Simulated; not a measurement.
# Charge state 0 of V_Al in AlN (F-43m), part 2 of 2

How does the lattice of AlN (F-43m) respond to V_Al at charge 0, and which states lie at the filling edge? The model is a cell of 54 host atoms with 1 Al taken out.

Plane-wave PAW DFT, r2SCAN; relaxation and single points of a defect supercell.

So far: The starting structure; Relaxing the atoms, r2SCAN.

**2. Relaxing the atoms, r2SCAN (continued)**

Level of this step: plane-wave PAW DFT, r2SCAN; relaxation of all atoms of a defect supercell; PAW set soft_1.

Step by step:

| step | energy less that of the first step (eV) | largest force component (eV/Å) |
| --- | --- | --- |
| 1 | 0.0000 | 2.0889 |
| 2 | -1.7884 | 1.0061 |
| 3 | -2.2703 | 0.5064 |
| 4 | -2.4163 | 0.1466 |
| 5 | -2.4236 | 0.0303 |
| 6 | -2.4240 | 0.0091 |

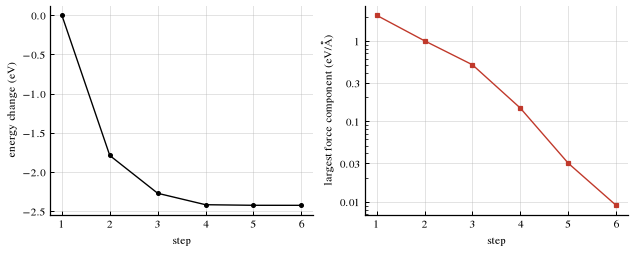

Energy and largest force along the relaxation.

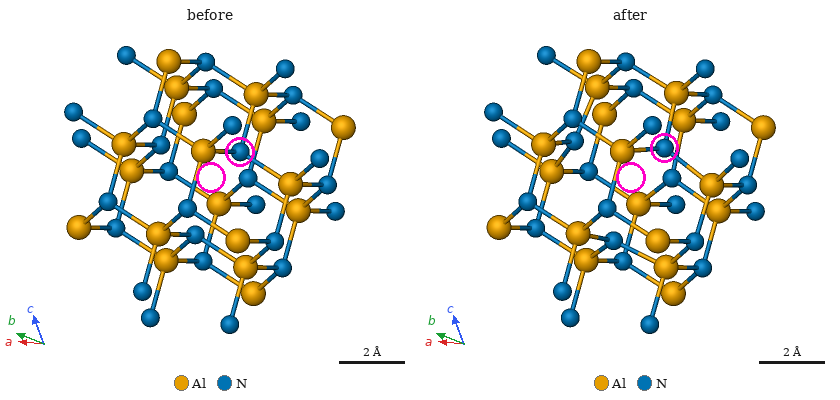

Before and after: the atoms that start within 5 Å of the centre. N18, which moves most, is ringed if it is among them. A ring with no atom in it marks the empty centre.

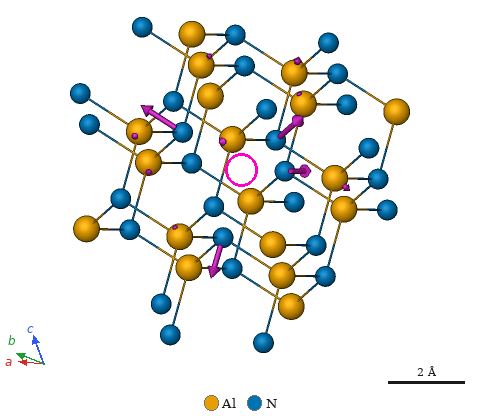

Displacements in the relaxation from the typed sites near the centre, exaggerated; the longest in the cell stands for 0.27 Å. A ring marks the centre wherever it is empty.

The atoms that moved most (Å, from the sites as typed, ahead of the random displacement):

| atom | dx | dy | dz | length |
| --- | --- | --- | --- | --- |
| N18 | 0.156 | -0.157 | -0.157 | 0.271 |
| N35 | 0.137 | 0.136 | 0.137 | 0.237 |
| N34 | -0.111 | -0.114 | 0.117 | 0.197 |
| N30 | -0.110 | 0.115 | -0.113 | 0.195 |
| Al17 | -0.036 | -0.024 | -0.024 | 0.049 |
| Al5 | 0.019 | -0.025 | 0.034 | 0.046 |
| Al13 | 0.018 | 0.035 | -0.024 | 0.046 |
| Al23 | 0.007 | -0.026 | 0.014 | 0.030 |

The largest force component ends at 0.0091 eV/Å, within the tolerance of 0.02 eV/Å. The energy fell by 2.42 eV, counted from the randomly displaced start.

The atoms nearest to the centre after the run:

| atom | distance (Å) |
| --- | --- |
| N30 | 2.087 |
| N34 | 2.091 |
| N35 | 2.128 |
| N18 | 2.162 |
| Al46 | 3.088 |
| Al25 | 3.089 |
| Al50 | 3.091 |
| Al21 | 3.092 |
| Al29 | 3.092 |
| Al33 | 3.094 |
| Al52 | 3.100 |
| Al31 | 3.103 |
| Al23 | 3.104 |
| Al13 | 3.118 |
| Al5 | 3.120 |
| Al17 | 3.123 |

**3. Single point on the relaxed structure**

Defect states can disperse in a cell of this size, so the energy is taken again at a 2×2×2 shifted mesh, on the relaxed structure. This run also reports how far each state near the gap is spread, and the spin density at the nuclei.

The sampling is now a 2×2×2 shifted mesh.

q0_M1.point/input.yaml reads:

```yaml
crystal:
  checkpoint: "../q0_M1.relax.run"
  host: checkpoint
basis:
  ecutwfc: 500
  xc_grid: 2
hamiltonian:
  xc: r2scan
  pseudopotentials: { kind: paw, paw: { folder: soft_1 } }
kpoints:
  mp_grid: { grid: [2, 2, 2], shift: [0.5, 0.5, 0.5] }
magnetization:
  spin_polarized: true
  initial_magnetization: 1
  spin_locking: { lock_magnetization: hard }
scf:
  occupations: { method: fermi_dirac, width: 0.01 }
  max_iter: 100
output:
  forces: true
  eigenvalues: true
  charged_corrections:
    epsilon: 4.64
    static_epsilon: 8.51
    defect_position: [0.333333, 0.666667, 0.666667]
  eigenstates: { localisation: true }
  populations: true
  efg: {}
  band_densities: [{ bands: [v1, v1] }, { bands: [c1, c1] }]
  write_density: true
  write_potential: true
  volumetric_format: npy
  elf: true
checkpoint:
  read: "../q0_M1.relax.run"
  write: "../q0_M1.point.run"
  compress: false
  write_wavefunctions: false
  write_every: 100000
```

On the command line:

```console
dft run input.yaml --threads 4 --pin off --max-ram 7536MiB --backend cpu --events-out ev --progress --plain --runs-dir out
```

Numbers of over 12 decimals in the logs are rounded to 6 here.

The program printed:

```text
[...]
crystal.checkpoint: the structure is that of <dir>, a `relax` run, at its step 6: its result, under r2scan at a charge of 0 e; 53 atoms read, 0 with a starting moment; crystal.structure_sha256 for this input is
[...]
Crystal: 53 atoms, lattice volume = 563.102 Å³
Basis set: ecut = 500 eV, 14331 PW (Γ), exchange–correlation on 144×144×144 points (8 copies of the dense FFT grid, shifted against one another)
Bands: 160, of which v1, the nominal top of the filled ones, is band 107 counted from 1 (106 counted from 0)
Symmetry: 1 space group operations
[...]
k-points: 4 of 8 (time reversal used)
[...]
Stability of the state it starts from, as read at its close in the collinear treatment: not read, because the mixer in use, unlike msr1, does not test its closes by its own steps (another_mixer); its run was given moments
Starting moments: Σ|m| = 1 μB on 53 of 53 sites; this step starts from the density that it was given
[...]
SCF iter  14: F=-24517.893854 eV  HF=-24517.893854 eV  |F-HF|=3.03e-9  |Δ(HF+E_count)|=   8.57e-9  Δρ=1.15e-6 (↑1.15e-6 ↓1.15e-6)  dr2=1.86e-8  dr2_τ=2.37e-10  dr2_m=5.96e-10  M=1.000 μB ∫|m|=3.078 μB  ethr=4.45e-11  ⟨swp⟩=7.1  Hψ=6033  notcnv=0
SCF 1 converged in 14 iterations: F = -24517.893854 eV  dr2 = 1.86e-8
[...]
this state was not tested for a lower state beside it, because the mixer in use, unlike msr1, does not test its closes by its own steps (another_mixer; see scf.mixing.algorithm and scf.lower_state_search)
SCF converged after 14 iterations
Magnetization: 1.0000 μB (107.0000 up, 106.0000 down)
Absolute magnetization: 3.0846 μB (∫|ρ↑−ρ↓|, with the PAW one-centre terms)
[...]
Per-site moments (μB) at R_I (Å): [(-1.8121665179595302e-5, 0.779501), (-0.00110731, 0.780092), (-1.995626381837949e-5, 0.779760), [... 50 left out ...]
Free energy (F): -24517.893854 eV
[...]
Internal energy: -24517.893854 eV  (E = F + TS)
E sigma→0 (E₀):  -24517.893854 eV
Fermi energy:    7.455742 (↑ 7.206574, ↓ 7.455742) eV
[...]
--- Forces (eV/Å), atoms counted from 1 ---
  atom   1  Al     0.02911821     0.04748989     0.04353590
  atom   2  N     -0.03207589    -0.04871188    -0.04496447
  [... 15 atoms left out ...]
  atom  18  N     -0.04781371     0.00830495     0.00962646
  [... 2 atoms left out ...]
  atom  21  Al    -0.02984283    -0.03992088     0.16149320
  [... 3 atoms left out ...]
  atom  25  Al    -0.02903522     0.15455184    -0.04378103
  [... 3 atoms left out ...]
  atom  29  Al     0.00992103    -0.00849463     0.01586113
  atom  30  N     -0.02036334    -0.09432443     0.05704811
  [... 2 atoms left out ...]
  atom  33  Al     0.01084829     0.01908113    -0.01287040
  atom  34  N     -0.02364456     0.05423186    -0.09700746
  atom  35  N     -0.14951026    -0.11746608    -0.12052612
  [... 10 atoms left out ...]
  atom  46  Al     0.03096636     0.07416508     0.06540235
  [... 3 atoms left out ...]
  atom  50  Al     0.03328564     0.06730963     0.07355606
  [... 3 atoms left out ...]
  max |Σ_I F_I| component: 1.26e-2 eV/Å
--- PAW observables at the nuclei: V_zz in 10²¹ V/m², potentials from the cell's mean, atoms counted from 1 ---
  [... 34 lines on atoms farther from the defect left out ...]
  atom  18  N  V_zz =   +10.146087   η = 0.0015   by run symmetry: allowed
            electrostatic potential = -515.365101 V   contact ρ = 1413.912398 e/Å³   contact ρ_s (e/Å³): all electrons -0.804801, valence -1.667652
  [... 4 lines on atoms farther from the defect left out ...]
  atom  21  Al V_zz =    -0.964961   η = 0.6692   by run symmetry: allowed
[...]
atom  25  Al V_zz =    -0.982371   η = 0.6455   by run symmetry: allowed
[...]
atom  29  Al V_zz =    -0.910143   η = 0.6897   by run symmetry: allowed
[...]
atom  30  N  V_zz =    +6.756961   η = 0.0024   by run symmetry: allowed
[...]
atom  33  Al V_zz =    -0.893817   η = 0.7012   by run symmetry: allowed
[...]
atom  34  N  V_zz =    +6.868715   η = 0.0018   by run symmetry: allowed
[...]
atom  35  N  V_zz =    +7.310974   η = 0.0097   by run symmetry: allowed
[...]
atom  46  Al V_zz =    -1.104924   η = 0.6450   by run symmetry: allowed
[...]
atom  50  Al V_zz =    -1.085365   η = 0.6646   by run symmetry: allowed
[...]
--- Band table (eV; the first three rows and the last of 8) ---
[...]
[... further k-points left out ...]
--- Löwdin populations: 53 sites ---
  site symbol       q [e]    m [muB]
     0     Al      1.8820    -0.0001
     1      N      6.0464    -0.0015
  [... 15 atoms left out ...]
    17      N      5.7267    -0.8523
  [... 2 atoms left out ...]
    20     Al      1.8838    -0.0151
  [... 3 atoms left out ...]
    24     Al      1.8841    -0.0149
  [... 3 atoms left out ...]
    28     Al      1.8845    -0.0161
    29      N      5.8499     0.5857
  [... 2 atoms left out ...]
    32     Al      1.8843    -0.0162
    33      N      5.8461     0.5950
    34      N      5.8279     0.6382
  [... 10 atoms left out ...]
    45     Al      1.8831    -0.0184
  [... 3 atoms left out ...]
    49     Al      1.8830    -0.0186
  [... 3 atoms left out ...]
  spilling = 0.008026 (of n_electrons = 213.000000)
--- Band densities, each state counted as filled ---
  window                                       electrons  max residual (eV)  cut levels
  bands: [v1, v1]                    1.000000 + 1.000000             3.1e-4           0
  bands: [c1, c1]                    1.000000 + 1.000000             3.3e-4           0
```

The job ended after 2.2 min (4 threads of Arm Neoverse V2, shared host; peak memory 2.9 GiB; 8.8 min of CPU time).

The column dr2 measures how far the density is from self-consistency, as an energy; F and HF (Harris–Foulkes) agree once it is small.

Under r2SCAN at a 2×2×2 shifted mesh the largest force component on this structure is 0.16 eV/Å, so it isn't at rest in these settings.

States next to the filling edge at the first k-point, on the run's own zero (eigenstates.tsv). The participation number counts the atoms that a state is spread over, of 53; bands count from 0.

| spin | band | energy (eV) | occupation | participation | largest share on | share |
| --- | --- | --- | --- | --- | --- | --- |
| down | 100 | 5.981 | 1.00 | 25.5 | N49 | 0.08 |
| down | 101 | 6.052 | 1.00 | 26.2 | N35 | 0.09 |
| down | 102 | 6.078 | 1.00 | 25.8 | N35 | 0.07 |
| down | 103 | 6.216 | 1.00 | 30.1 | N35 | 0.06 |
| down | 104 | 6.216 | 1.00 | 30.3 | N35 | 0.06 |
| down | 105 | 7.066 | 1.00 | 7.4 | N30 | 0.22 |
| down | 106 | 8.053 | 0.00 | 3.2 | N35 | 0.53 |
| down | 107 | 8.190 | 0.00 | 3.6 | N34 | 0.37 |
| down | 108 | 11.553 | 0.00 | 47.1 | Al36 | 0.03 |
| down | 109 | 11.640 | 0.00 | 47.2 | Al27 | 0.03 |
| down | 110 | 11.647 | 0.00 | 47.1 | Al9 | 0.04 |
| up | 101 | 5.987 | 1.00 | 25.7 | N41 | 0.06 |
| up | 102 | 5.997 | 1.00 | 28.2 | N20 | 0.07 |
| up | 103 | 6.140 | 1.00 | 28.6 | N37 | 0.06 |
| up | 104 | 6.170 | 1.00 | 24.7 | N35 | 0.12 |
| up | 105 | 6.234 | 1.00 | 9.9 | N35 | 0.27 |
| up | 106 | 6.479 | 1.00 | 7.3 | N30 | 0.24 |
| up | 107 | 8.158 | 0.00 | 2.2 | N18 | 0.67 |
| up | 108 | 11.529 | 0.00 | 47.2 | Al36 | 0.03 |
| up | 109 | 11.638 | 0.00 | 47.0 | Al9 | 0.04 |
| up | 110 | 11.648 | 0.00 | 47.2 | Al27 | 0.03 |
| up | 111 | 11.776 | 0.00 | 50.8 | N39 | 0.03 |

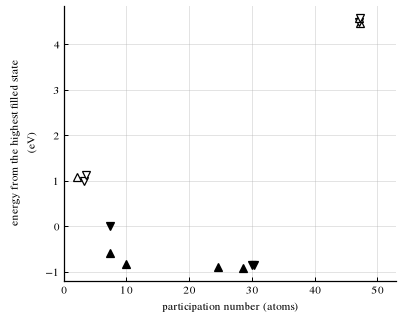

States next to the filling edge at the first k-point: energy against spread. Filled marks are occupied, open marks empty; triangles up and down are the spins.

Under r2SCAN at the first k-point of a 2×2×2 shifted mesh, the highest filled state is spin down, spread over 7 of 53 atoms, and the lowest empty one, 0.99 eV above it, is spin down, spread over 3 of 53 atoms.

Valence electrons by atom (Löwdin), nearest atoms first, with the excess over far atoms of the same element, which can also hold differences between inequivalent host sites (the log counts sites from 0):

| atom | distance from the centre (Å) | electrons | excess |
| --- | --- | --- | --- |
| N30 | 2.09 | 5.850 | -0.191 |
| N34 | 2.09 | 5.846 | -0.195 |
| N35 | 2.13 | 5.828 | -0.213 |
| N18 | 2.16 | 5.727 | -0.314 |
| Al46 | 3.09 | 1.883 | -0.001 |
| Al25 | 3.09 | 1.884 | 0.000 |
| Al50 | 3.09 | 1.883 | -0.001 |
| Al21 | 3.09 | 1.884 | 0.000 |

The largest moments in the atoms' spheres: N18 -0.56, N35 0.43, N34 0.40, N30 0.39, N24 0.06, N32 0.06 μB.

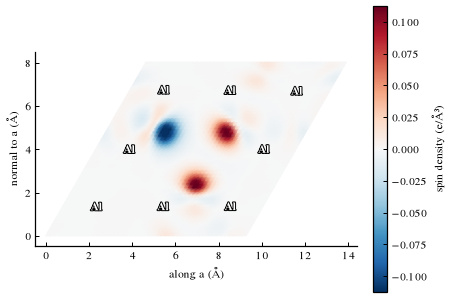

Spin density in the ac plane at fractional y = 0.667, through the centre, with atoms of Al within 0.45 Å of it.

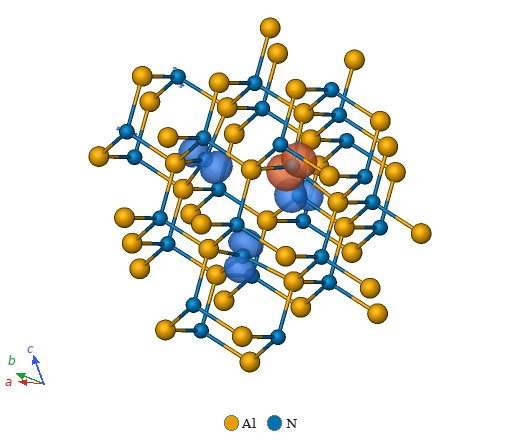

Surfaces of spin density = ±0.14 e/Å³, which hold about 50 % of the integral of its size. The two colours are the two signs. Atoms within 5.5 Å of the centre are drawn.

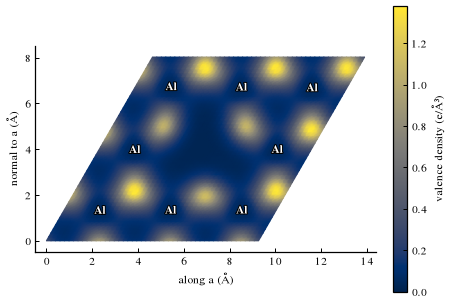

Valence density in the ac plane at fractional y = 0.667, through the centre, with atoms of Al within 0.45 Å of it. It is the smooth field of the valence electrons, not physical close to the nuclei.

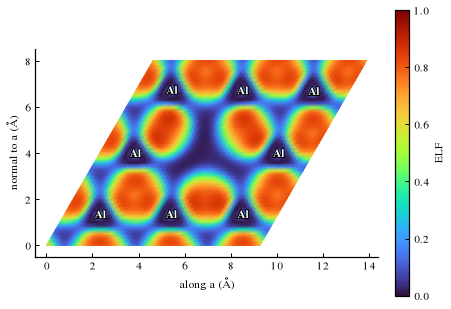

ELF in the ac plane at fractional y = 0.667, through the centre, with atoms of Al within 0.45 Å of it. It is the smooth field of the valence electrons, not physical close to the nuclei.

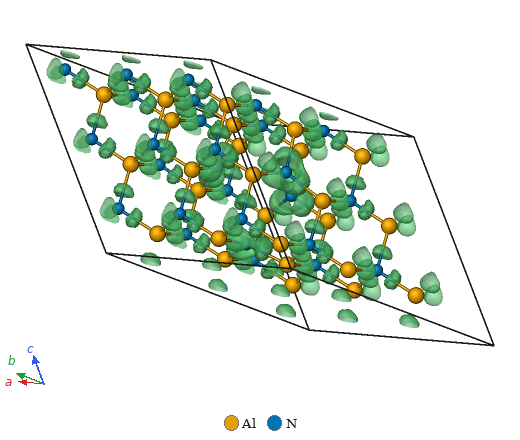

Surface of ELF = 0.84.

From the caveats of place-levels on the r2SCAN run of this state at a 2×2×2 shifted mesh, each cut to its opening words:

- charge 0 (1 μB): flagged: stability check not made

**4. Outcome**

```json
{
 "charge": "0",
 "total moment": "1.00 μB, locked in the input",
 "energy over the lowest state of this charge, uncorrected": "0.13 eV",
 "energy gained in the first finished relaxation of this state as set up": "2.42 eV, from the randomly displaced start",
 "largest displacement from the ideal sites": "0.27 Å",
 "atoms nearest to the centre": "N 2.09, N 2.09, N 2.13, N 2.16, Al 3.09, Al 3.09, Al 3.09, Al 3.09, Al 3.09, Al 3.09, Al 3.10, Al 3.10, Al 3.10, Al 3.12 Å",
 "highest filled state at the first k-point": "spin down, spread over 7 of 53 atoms",
 "lowest empty state at the first k-point": "0.99 eV above it, spin down, spread over 3 of 53 atoms",
 "largest moment in an atom's sphere": "-0.56 μB on N18"
}
```

With three holes on this vacancy, spin 3/2 (3 μB) is the likely ground state, so this state at a lower moment may be an excited one. place-levels (r2SCAN) holds charge 0 at 3 μB (lowest) and 1 μB (0.13 eV over the lowest), and puts (+1/0) at 0.49 eV and (0/−1) at 1.68 eV above the valence top, with a gap of 3.92 eV. At charge 0 the cell relaxes by 2.42 eV from its start (a figure that depends in part on that start) in its first finished relaxation; after the last one (r2SCAN) atoms stand up to 0.27 Å from the ideal sites; at the first k-point the highest filled state is spread over 7 of 53 atoms and the lowest empty one lies 0.99 eV above it. Another run of this charge, with another spin or start, lies 0.13 eV lower under r2SCAN at a 2×2×2 shifted mesh, a margin that sampling or further relaxation can turn. The energy fell by 2.424 eV from the randomly displaced start; against the sites as typed, N18 ends farthest off, by 0.27 Å. What this leaves open: r2SCAN makes the gap too small and tends to spread out bound carriers; force components of up to 0.16 eV/Å remain in a run at the final settings.

[Logs are printed without paths, hosts, clocks, repeated set-up lines and the standing remarks that a program may print on its own settings, such as how far it seeks lower states.]

[Hosts, paths, dates, database ids (printed as entryN), source tags and the programs' standing remarks are cut or masked in the printed files.]

[A defect's name tells the site on which it was built; relaxed atoms can leave that site.]

[For some hosts the program warned that the k-mesh of the response run may be too coarse for force constants and the static dielectric constant; such warnings are not shown here.]
